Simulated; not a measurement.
# ²⁷Al MAS NMR of CaAlF₅ at two fields

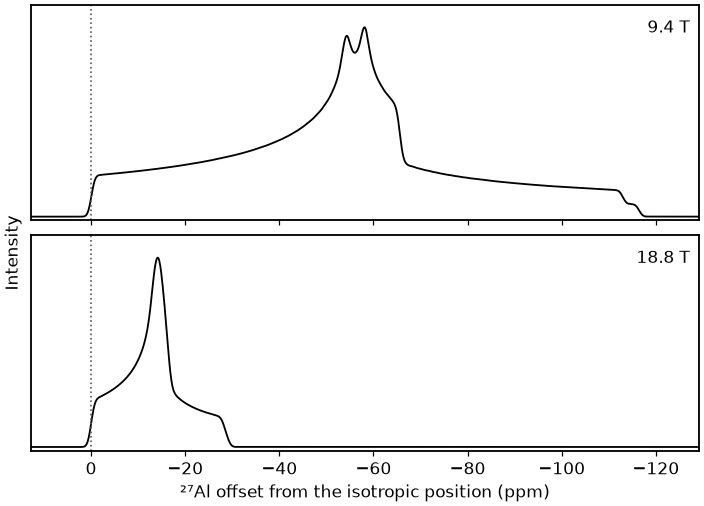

CaAlF₅ (space group C2/c, No. 15). The field gradients at the nuclei come from a PBEsol calculation by the program. ²⁷Al has spin 5/2. Drawn is its central transition under fast spinning, to second order in the quadrupolar coupling, with 1.5 ppm of broadening; dotted lines mark the isotropic shift.

| site | neighbours | atoms in the computed cell | C_Q (MHz) | η |
| --- | --- | --- | --- | --- |
| Al | six F at 1.77 to 1.87 Å | 2 | 8.60 | 0.93 |

One site gives one such line: its steps and horns come from crystallites in all orientations, not from several sites. The second-order effect pulls the line to the right of its isotropic position, the centre of gravity of Al by 52.5 ppm at 9.4 T and by 13.1 ppm at 18.8 T. In ppm it falls with the square of the field, so the width shrinks by the same factor, 4.0.

Cost of the run (SCF and fields at the nuclei, PBEsol, CaAlF5, 14 atoms, k-mesh 4×4×3, cutoff 420 eV): 3.7 s of wall time on 4 threads of Arm Neoverse V1, shared host.
